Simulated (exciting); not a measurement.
**RbAlF4: the Al K edge from the Bethe–Salpeter equation**

Wanted: the near-edge spectrum and the bound core excitons at the Al K edge of RbAlF4.

Program: exciting sodium. Level of theory: X-ray absorption, core-level Bethe-Salpeter equation, exchange and statically screened direct term, Tamm-Dancoff, all-electron LAPW+lo LDA. Results are calculated unless marked as measured.

## 1. Starting point

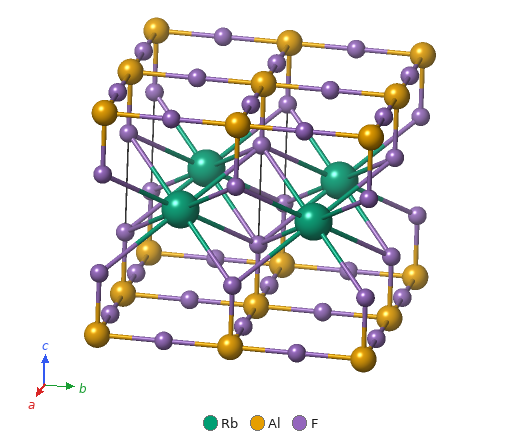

Start, viewed slightly off an axis; rubidium teal, aluminium orange, fluorine purple. 2×2×1 cells are drawn. Some periodic images of atoms are drawn too.

As a file:

```xyz
6
Lattice="3.6586 0.0000 0.0000 0.0000 3.6586 0.0000 0.0000 0.0000 6.3061" Properties=species:S:1:pos:R:3 pbc="T T T"
Rb    1.8293    1.8293    3.1530
Al    0.0000    0.0000    0.0000
F     0.0000    0.0000    4.5593
F     0.0000    0.0000    1.7468
F     0.0000    1.8293    0.0000
F     1.8293    0.0000    0.0000
```

Differences between curves are given as r.m.s. difference over r.m.s. height.

## 2. Ground state

The species files are the program's own, with muffin-tin radii set in the input.

Contents of input.xml:

```
<input>
  <title>RbAlF4</title>
  <structure speciespath="." autormt="false" epslat="1.0e-5">
    <crystal>
      <basevect>6.9137519983 0.0000000000 0.0000000000</basevect>
      <basevect>0.0000000000 6.9137519983 0.0000000000</basevect>
      <basevect>0.0000000000 0.0000000000 11.9168019123</basevect>
    </crystal>
    <species speciesfile="Rb.xml" rmt="2.042">
      <atom coord="0.5000000000 0.5000000000 0.5000000000"/>
    </species>
    <species speciesfile="Al.xml" rmt="1.856">
      <atom coord="0.0000000000 0.0000000000 0.0000000000"/>
    </species>
    <species speciesfile="F.xml" rmt="1.346">
      <atom coord="0.0000000000 0.0000000000 0.7230000000"/>
      <atom coord="0.0000000000 0.0000000000 0.2770000000"/>
      <atom coord="0.0000000000 0.5000000000 0.0000000000"/>
      <atom coord="0.5000000000 0.0000000000 0.0000000000"/>
    </species>
  </structure>
  <groundstate do="fromscratch" xctype="LDA_PW" ngridk="4 4 3" rgkmax="7" gmaxvr="14" nempty="8" swidth="0.001" maxscl="100" epsengy="1e-5"/>
</input>
```

The run is started by

```
$ OMP_NUM_THREADS=1 mpirun -n 2 exciting
```

Numbers of over 12 decimals in the logs are rounded to 6 here.

What it wrote:

```text
EXCITING SODIUM started
********************************************************************************
* Ground-state run starting from atomic densities                              *
********************************************************************************
+ Starting initialization                                                      +
[... lattice and species ...]
 Spin treatment                             :    spin-unpolarised
 Number of Bravais lattice symmetries       :      16
[...]
+ Self-consistent loop stopped                                                 +
 STATE.OUT is written
********************************************************************************
* Groundstate module stopped                                                   *
********************************************************************************
 Total time spent (seconds)                 :       770.61
- CAUTION! Warnings have been written in file WARNING.OUT !                    -
| EXCITING SODIUM stopped                                                      =
[key lines of the parts left out:]
Total energy                               :     -3617.71169443
Fermi energy                               :         0.13090455
```

It took 13 min on 2 MPI ranks of Intel Xeon at 2.50GHz (Skylake/Cascade Lake), shared host.

The warnings file holds hints only, no warning.

The mesh shows a gap of 6.79 eV. Core levels (Dirac, from the valence top):

```csv
atom,level,energy (eV)
Rb,2s1/2,-1995.0
Rb,2p1/2,-1810.1
Rb,2p3/2,-1749.5
Rb,3s1/2,-287.4
Rb,3p1/2,-221.2
Rb,3p3/2,-212.0
Rb,3d3/2,-95.6
Rb,3d5/2,-94.1
Al,1s1/2,-1495.1
Al,2s1/2,-98.4
F,1s1/2,-646.6
```

## 3. A richer basis for the empty states

Each species file gets more local orbitals, built from u and its energy derivative at 0.15 Ha and u at 0.9 Ha.

input.xml is that of step 2.

Contents of SPECIES.xml, added lines:

```
<lo l="L">  <!-- L = 0, 1, 2 -->
  <wf matchingOrder="0" trialEnergy="0.1500" searchE="false"/>
  <wf matchingOrder="1" trialEnergy="0.1500" searchE="false"/>
  <wf matchingOrder="0" trialEnergy="0.9000" searchE="false"/>
</lo>
```

The run is started by

```
$ OMP_NUM_THREADS=1 mpirun -n 2 exciting
```

What it wrote:

```text
EXCITING SODIUM started
********************************************************************************
* Ground-state run starting from atomic densities                              *
********************************************************************************
+ Starting initialization                                                      +
[... lattice and species ...]
 Spin treatment                             :    spin-unpolarised
 Number of Bravais lattice symmetries       :      16
[...]
+ Self-consistent loop stopped                                                 +
 STATE.OUT is written
********************************************************************************
* Groundstate module stopped                                                   *
********************************************************************************
 Total time spent (seconds)                 :       977.83
- CAUTION! Warnings have been written in file WARNING.OUT !                    -
| EXCITING SODIUM stopped                                                      =
[key lines of the parts left out:]
Total energy                               :     -3617.71261946
Fermi energy                               :         0.13113988
```

Wall time 16 min (2 MPI ranks).

Against the first ground state the total energy moves by -4 meV an atom and the gap by 0.00 eV.

## 4. Screening, kernels and BSE for Al atom 2

The absorber has 2 F at 1.75 Å and 4 F at 1.83 Å (distorted octahedral, site symmetry 4/mmm).

input.xml, as its differences from that of step 3:

```diff
@@ -21,3 +21,20 @@
   </structure>
-  <groundstate do="fromscratch" xctype="LDA_PW" ngridk="4 4 3" rgkmax="7" gmaxvr="14" nempty="8" swidth="0.001" maxscl="100" epsengy="1e-5"/>
+  <groundstate do="skip" xctype="LDA_PW" ngridk="4 4 3" rgkmax="7" gmaxvr="14" nempty="8" swidth="0.001" maxscl="100" epsengy="1e-5"/>
+  <xs xstype="BSE" ngridk="4 4 2" ngridq="4 4 2" vkloff="0.097 0.273 0.493" rgkmax="7" nempty="39" gqmax="3" lmaxapwwf="5" lmaxemat="2" broad="0.01654" tevout="true">
+    <energywindow intv="54.752 56.369" points="440"/>
+    <screening screentype="full" nempty="62"/>
+    <BSE xas="true" xasspecies="2" xasatom="1" xasedge="K" bsetype="singlet" nstlxas="1 35"/>
+    <qpointset>
+      <qpoint>0 0 0</qpoint>
+    </qpointset>
+    <plan>
+      <doonly task="xsgeneigvec"/>
+      <doonly task="writepmatxs"/>
+      <doonly task="scrgeneigvec"/>
+      <doonly task="scrwritepmat"/>
+      <doonly task="screen"/>
+      <doonly task="scrcoulint"/>
+      <doonly task="exccoulint"/>
+    </plan>
+  </xs>
 </input>
```

Contents of input.xml for the last start (plan only):

```
  <plan>
    <doonly task="bse"/>
  </plan>
```

The run is started by

```
$ OMP_NUM_THREADS=1 mpirun -n 2 exciting
$ OMP_NUM_THREADS=2 exciting
```

What it wrote:

```text
| EXCITING SODIUM started for task xsgeneigvec ( 301)                          =
One-shot GS runs for BSE calculations
One-shot GS runs for k+qmt/2 grids
Info(xsgeneigvec): Generating eigenvectors for Q-point      1
Info(xsgeneigvec): Generation of eigenvectors finished
| EXCITING SODIUM started for task writepmatxs ( 320)                          =
Info(writepmatxs): Momentum matrix elements finished
| EXCITING SODIUM started for task scrgeneigvec ( 401)                         =
One-shot GS runs for BSE calculations
One-shot GS runs for k+qmt/2 grids
[...]
Info(setup_bse_block): Setting up RR part of hamiltonian
Info(setup_bse_block): Singlet spin state
Info(bse): Diagonalizing RR Hamiltonian (TDA)
Info(bse): Invoking Lapack routine ZHEEVR
      2240 eigen solutions found in the interval:
         i1=       1 i2=    2240
Info(bse): Writing excition energies and oscillator strengths to text file.
Info(makespectrum_dist): Making spectrum using formula for coupling with time reversed AR basis.
Info(makespectrum_dist): Using formalism for vanishing momentum transfer.
Info(writederived): Writing quantities derived from the macroscopic dielectric function.
Info(bselauncher): Spectrum finished for iqmt=  1
Info(bselauncher): All done for BSE type singlet
```

Run time: 59 min. Hardware: 2 MPI ranks.

Wall time by task: xsgeneigvec 1.8 min, writepmatxs 26 s, scrgeneigvec 1.7 min, scrwritepmat 19 s, screen 13 min, scrcoulint 19 min, exccoulint 22 min, bse 26 s.

The Al K spectrum of Al atom 2 (energy from the Kohn–Sham onset, core level to the lowest empty state found on the meshes used, 1501.89 eV; the ground-state mesh sets it, and the shifted mesh has its lowest transition 0.54 eV above it; Im ε scaled to the maximum of the singlet run; cut below the end of the band set):

```csv
E (eV),isotropic,ε ⊥ c,ε ∥ c
-3.0,0.03,0.03,0.02
-2.0,0.05,0.06,0.03
-1.0,0.12,0.15,0.07
0.0,0.40,0.52,0.16
1.0,0.71,0.86,0.41
2.0,0.92,1.21,0.34
3.0,0.63,0.75,0.38
4.0,0.61,0.38,1.06
5.0,0.52,0.31,0.95
6.0,0.27,0.26,0.29
7.0,0.15,0.16,0.13
8.0,0.15,0.14,0.16
9.0,0.15,0.15,0.16
10.0,0.13,0.10,0.18
11.0,0.13,0.11,0.18
12.0,0.14,0.13,0.16
13.0,0.14,0.09,0.23
14.0,0.11,0.08,0.16
15.0,0.12,0.12,0.11
16.0,0.13,0.15,0.11
17.0,0.12,0.12,0.11
18.0,0.08,0.08,0.08
19.0,0.06,0.06,0.07
20.0,0.05,0.06,0.05
```

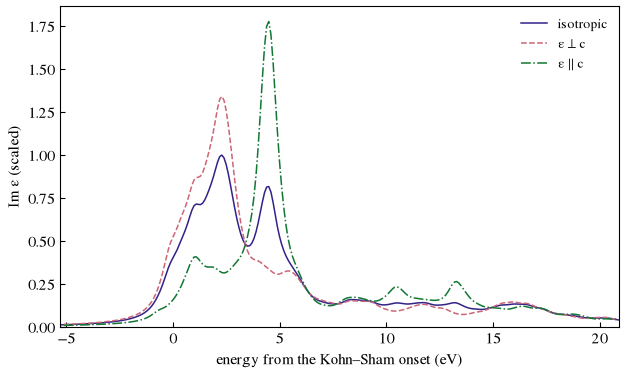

The Al K edge of Al atom 2.

Maxima (height): 2.3 eV (1.00), 4.5 eV (0.82) and 8.4 eV (0.16).

The Hamiltonian has 2240 rows. The lowest groups of eigenvalues and the brightest ones, on the scale above (the program counts from the shifted mesh's onset, 0.54 eV higher). Core spinors bring spin-forbidden partners, so dark means forbidden by spin or by symmetry, and the shifted mesh splits states that symmetry would keep together:

```
energy (eV)  states within 10 meV  relative strength
     -2.683                     2               dark
     -0.684                     2              0.065
     -0.555                     2              0.062
     -0.251                     2               0.31
     -0.102                     4               0.66
      0.227                     2              0.044
      0.993                     2               0.92
      2.187                     4               0.71
      2.361                     4               0.74
      4.286                     2               1.00
      4.554                     2               0.94
      4.585                     2               0.82
```

## 5. Independent particles

input.xml, as its differences from that of step 4:

```diff
@@ -25,3 +25,3 @@
     <screening screentype="full" nempty="62"/>
-    <BSE xas="true" xasspecies="2" xasatom="1" xasedge="K" bsetype="singlet" nstlxas="1 35"/>
+    <BSE xas="true" xasspecies="2" xasatom="1" xasedge="K" bsetype="IP" nstlxas="1 35"/>
     <qpointset>
@@ -30,9 +30,3 @@
     <plan>
-      <doonly task="xsgeneigvec"/>
-      <doonly task="writepmatxs"/>
-      <doonly task="scrgeneigvec"/>
-      <doonly task="scrwritepmat"/>
-      <doonly task="screen"/>
-      <doonly task="scrcoulint"/>
-      <doonly task="exccoulint"/>
+      <doonly task="bse"/>
     </plan>
```

The run is started by

```
$ OMP_NUM_THREADS=2 exciting
```

What it wrote:

```text
| EXCITING SODIUM started for task bse ( 445)                                  =
Info(bselauncher): Init time:    1.974301
Info(bselauncher): Setting up and diagonalizing BSE Hamiltonian.
Info(bselauncher): Using momentum transfer vectors from list :   1 to  1
Info(bselauncher): Distributing qmt-points over   1 processes.
Info(bselauncher): BSE type: IP
Info(bselauncher): Momentum transfer list index: iqmt=  1
Info(bselauncher): Momentum transfer: vqmtl=   0.000   0.000   0.000
Info(bse): Inspecting occupations...
Info(setranges_modxs): Number of non-reduced k-points:       32
[...]
highest unoccupied state:  58
  Opening gap with a scissor of:      0.000/H      0.000/eV
Info(select_transitions): Number of participating transitions:    2240
Info(bse): Selecting transitions...
Info(bse):bsegap (eV):  1502.430193
Info(bse): IP requested, nothing much to do
Info(bse): Writing excition energies and oscillator strengths to text file.
Info(makespectrum_dist): Making spectrum using formula for coupling with time reversed AR basis.
Info(makespectrum_dist): Using formalism for vanishing momentum transfer.
Info(writederived): Writing quantities derived from the macroscopic dielectric function.
Info(bselauncher): Spectrum finished for iqmt=  1
Info(bselauncher): All done for BSE type IP
```

Elapsed: 3 s, on 2 threads.

Maxima (height): 9.7 eV (0.69), 10.4 eV (0.71), 13.1 eV (0.37) and 18.9 eV (0.34). The spectrum differs from the singlet run by 108 % r.m.s. Moving the earlier curve by +8.0 eV leaves 36 %. The highest maximum lies at 10.4 eV (0.71), against 2.3 eV (1.00).

## 6. Exchange alone

input.xml, as its differences from that of step 5:

```diff
@@ -25,3 +25,3 @@
     <screening screentype="full" nempty="62"/>
-    <BSE xas="true" xasspecies="2" xasatom="1" xasedge="K" bsetype="IP" nstlxas="1 35"/>
+    <BSE xas="true" xasspecies="2" xasatom="1" xasedge="K" bsetype="RPA" nstlxas="1 35"/>
     <qpointset>
```

The run is started by

```
$ OMP_NUM_THREADS=2 exciting
```

What it wrote:

```text
| EXCITING SODIUM started for task bse ( 445)                                  =
Info(bselauncher): Init time:    1.966482
Info(bselauncher): Setting up and diagonalizing BSE Hamiltonian.
Info(bselauncher): Using momentum transfer vectors from list :   1 to  1
Info(bselauncher): Distributing qmt-points over   1 processes.
Info(bselauncher): BSE type: RPA
Info(bselauncher): Momentum transfer list index: iqmt=  1
Info(bselauncher): Momentum transfer: vqmtl=   0.000   0.000   0.000
Info(bse): Inspecting occupations...
Info(setranges_modxs): Number of non-reduced k-points:       32
[...]
Info(setup_bse_block): Setting up RR part of hamiltonian
Info(setup_bse_block): Using RPA approximation
Info(bse): Diagonalizing RR Hamiltonian (TDA)
Info(bse): Invoking Lapack routine ZHEEVR
      2240 eigen solutions found in the interval:
         i1=       1 i2=    2240
Info(bse): Writing excition energies and oscillator strengths to text file.
Info(makespectrum_dist): Making spectrum using formula for coupling with time reversed AR basis.
Info(makespectrum_dist): Using formalism for vanishing momentum transfer.
Info(writederived): Writing quantities derived from the macroscopic dielectric function.
Info(bselauncher): Spectrum finished for iqmt=  1
Info(bselauncher): All done for BSE type RPA
```

Elapsed: 26 s, on 2 threads.

Maxima (height): 9.7 eV (0.68), 10.4 eV (0.71), 13.1 eV (0.37) and 18.9 eV (0.34). The spectrum is that of the independent-particle run within 1 %.

## 7. Direct term alone

input.xml, as its differences from that of step 6:

```diff
@@ -25,3 +25,3 @@
     <screening screentype="full" nempty="62"/>
-    <BSE xas="true" xasspecies="2" xasatom="1" xasedge="K" bsetype="RPA" nstlxas="1 35"/>
+    <BSE xas="true" xasspecies="2" xasatom="1" xasedge="K" bsetype="triplet" nstlxas="1 35"/>
     <qpointset>
```

The run is started by

```
$ OMP_NUM_THREADS=2 exciting
```

What it wrote:

```text
| EXCITING SODIUM started for task bse ( 445)                                  =
Info(bselauncher): Init time:    1.906813
Info(bselauncher): Setting up and diagonalizing BSE Hamiltonian.
Info(bselauncher): Using momentum transfer vectors from list :   1 to  1
Info(bselauncher): Distributing qmt-points over   1 processes.
Info(bselauncher): BSE type: triplet
Info(bselauncher): Momentum transfer list index: iqmt=  1
Info(bselauncher): Momentum transfer: vqmtl=   0.000   0.000   0.000
Info(bse): Inspecting occupations...
[...]
Info(setup_bse_block): Setting up RR part of hamiltonian
Info(setup_bse_block): Triplet spin state
Info(bse): Diagonalizing RR Hamiltonian (TDA)
Info(bse): Invoking Lapack routine ZHEEVR
      2240 eigen solutions found in the interval:
         i1=       1 i2=    2240
Info(bse): Writing excition energies and oscillator strengths to text file.
Info(makespectrum_dist): Making spectrum using formula for coupling with time reversed AR basis.
Info(makespectrum_dist): Using formalism for vanishing momentum transfer.
Info(writederived): Writing quantities derived from the macroscopic dielectric function.
Info(bselauncher): Spectrum finished for iqmt=  1
Info(bselauncher): All done for BSE type triplet
```

Run time: 26 s. Hardware: 2 threads.

Maxima (height): 2.3 eV (1.00), 4.4 eV (0.81) and 8.4 eV (0.16). The spectrum is that of the singlet run within 1 %.

## 8. Broadening

Changed against the first singlet run: half width (eV) from 0.45 to 1.35.

input.xml, as its differences from that of step 7:

```diff
@@ -22,6 +22,6 @@
   <groundstate do="skip" xctype="LDA_PW" ngridk="4 4 3" rgkmax="7" gmaxvr="14" nempty="8" swidth="0.001" maxscl="100" epsengy="1e-5"/>
-  <xs xstype="BSE" ngridk="4 4 2" ngridq="4 4 2" vkloff="0.097 0.273 0.493" rgkmax="7" nempty="39" gqmax="3" lmaxapwwf="5" lmaxemat="2" broad="0.01654" tevout="true">
+  <xs xstype="BSE" ngridk="4 4 2" ngridq="4 4 2" vkloff="0.097 0.273 0.493" rgkmax="7" nempty="39" gqmax="3" lmaxapwwf="5" lmaxemat="2" broad="0.04961" tevout="true">
     <energywindow intv="54.752 56.369" points="440"/>
     <screening screentype="full" nempty="62"/>
-    <BSE xas="true" xasspecies="2" xasatom="1" xasedge="K" bsetype="triplet" nstlxas="1 35"/>
+    <BSE xas="true" xasspecies="2" xasatom="1" xasedge="K" bsetype="singlet" nstlxas="1 35"/>
     <qpointset>
```

The run is started by

```
$ OMP_NUM_THREADS=2 exciting
```

What it wrote:

```text
| EXCITING SODIUM started for task bse ( 445)                                  =
Info(bselauncher): Init time:    2.305800
Info(bselauncher): Setting up and diagonalizing BSE Hamiltonian.
Info(bselauncher): Using momentum transfer vectors from list :   1 to  1
Info(bselauncher): Distributing qmt-points over   1 processes.
Info(bselauncher): BSE type: singlet
Info(bselauncher): Momentum transfer list index: iqmt=  1
Info(bselauncher): Momentum transfer: vqmtl=   0.000   0.000   0.000
Info(bse): Inspecting occupations...
[...]
Info(setup_bse_block): Setting up RR part of hamiltonian
Info(setup_bse_block): Singlet spin state
Info(bse): Diagonalizing RR Hamiltonian (TDA)
Info(bse): Invoking Lapack routine ZHEEVR
      2240 eigen solutions found in the interval:
         i1=       1 i2=    2240
Info(bse): Writing excition energies and oscillator strengths to text file.
Info(makespectrum_dist): Making spectrum using formula for coupling with time reversed AR basis.
Info(makespectrum_dist): Using formalism for vanishing momentum transfer.
Info(writederived): Writing quantities derived from the macroscopic dielectric function.
Info(bselauncher): Spectrum finished for iqmt=  1
Info(bselauncher): All done for BSE type singlet
```

Wall time 26 s (2 threads).

The spectrum differs from the singlet run by 27 % r.m.s. The highest maximum lies at 2.2 eV (0.62), against 2.3 eV (1.00). Only the width of each line changes; the area stays. A table step wider than the lines misses their tops.

```
E (eV)  first run  this run
  -9.0       0.01      0.02
  -8.0       0.01      0.02
  -7.0       0.01      0.02
  -6.0       0.01      0.03
  -5.0       0.01      0.04
  -4.0       0.02      0.05
  -3.0       0.03      0.08
  -2.0       0.05      0.12
  -1.0       0.12      0.21
   0.0       0.40      0.37
   1.0       0.71      0.52
   2.0       0.92      0.62
   3.0       0.63      0.58
   4.0       0.61      0.52
   5.0       0.52      0.44
   6.0       0.27      0.31
   7.0       0.15      0.22
   8.0       0.15      0.18
   9.0       0.15      0.16
  10.0       0.13      0.15
  11.0       0.13      0.14
  12.0       0.14      0.14
  13.0       0.14      0.13
  14.0       0.11      0.12
  15.0       0.12      0.12
  16.0       0.13      0.12
  17.0       0.12      0.10
  18.0       0.08      0.09
  19.0       0.06      0.07
  20.0       0.05      0.06
```

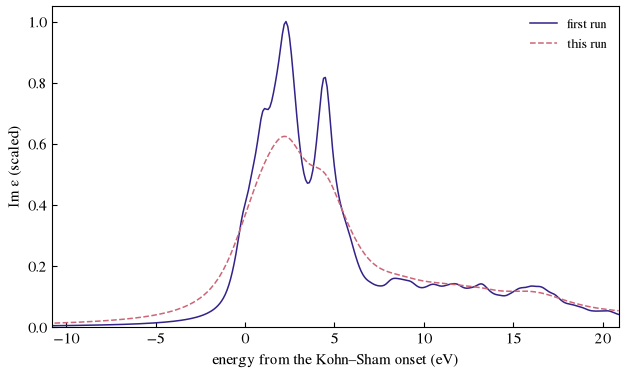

This run beside the first singlet run.

(Continued in part 2 of 2.)

[Banner, clock and machine lines of the logs are left out without a mark of their own.]

[Logs are printed without paths, hosts, clocks, repeated set-up lines and the standing remarks that a program may print on its own settings, such as how far it seeks lower states.]

[Hosts, paths, dates, database ids (printed as entryN), source tags and the programs' standing remarks are cut or masked in the printed files.]
